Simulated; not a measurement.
# AlN (F-43m): least direct gap against volume

The cell of AlN (F-43m) is scaled evenly and the response computed anew at each volume, on one mesh.

It takes space group F-43m (No. 216, cubic). Conventional cell: a = 4.368 Å, b = 4.368 Å, c = 4.368 Å, α = 90.00°, β = 90.00°, γ = 90.00°. Al on site a has 4 N at 1.89 Å as nearest neighbours. Around N on site d lie 4 Al at 1.89 Å.

Method: PBE, independent particles, k-mesh 10×10×10 with interpolation inside its cells, Gaussian parameter 0.1 eV.

Launch of the response step: `dft run input.yaml --threads 4 --pin off --max-ram 8192MiB --backend cpu --events-out ev --progress --plain --runs-dir out`. The series took 13 s in all, on 4 threads of Intel(R) Xeon(R) Platinum 8488C (Sapphire Rapids), with other jobs on the host.

```tsv
V/V₀	V (Å³, primitive cell)	least direct gap (eV)
0.94	19.58	4.742
0.96	20.00	4.550
0.98	20.42	4.365
1.00	20.83	4.186
1.02	21.25	?
1.04	21.67	3.845
1.06	22.08	3.682
```

For small changes the quantity should be close to linear in ln V.

Working, on the rows shown:

| x = ln(V/V₀) | y = least direct gap |
| --- | --- |
| -0.0618754 | 4.742 |
| -0.040822 | 4.55 |
| -0.0202027 | 4.365 |
| 0 | 4.186 |
| 0.0392207 | 3.845 |
| 0.0582689 | 3.682 |

Means: x̄ = -0.0042351, ȳ = 4.2283. Σ(x − x̄)(y − ȳ) = -0.09454, Σ(x − x̄)² = 0.01073. Slope = -0.09454 / 0.01073 = -8.812; intercept = ȳ − slope · x̄ = 4.191. The line misses the rows shown by at most 0.0057 eV.

Q: Predict the last column of the withheld row from the fit.

A: At x = 0.019803 the line gives y = 4.0165 eV. The run gave 4.013 eV, so the interpolation is off by 0.0035 eV, 0.3 % of the range in the table.

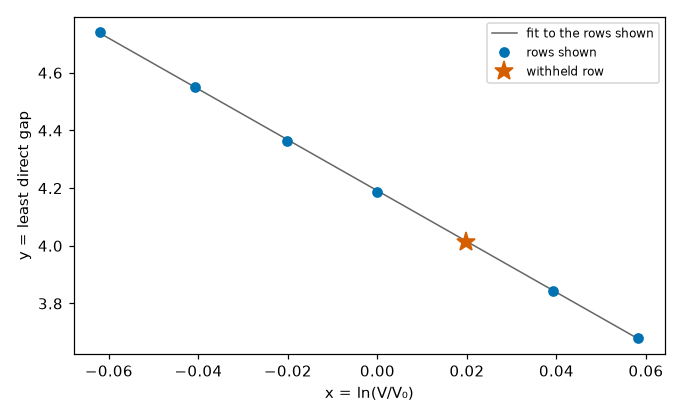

Between the rows on either side of x = 0 the slope is (4.013 − 4.365) / (0.019803 − (-0.020203)) = -8.799. That is a volume deformation potential of -8.8 eV: the least direct gap on this mesh widens by 88 meV for each per cent of compression. PBE gaps are as a rule too small.

[Logs are printed without paths, hosts, clocks, repeated set-up lines and the standing remarks that a program may print on its own settings, such as how far it seeks lower states.]
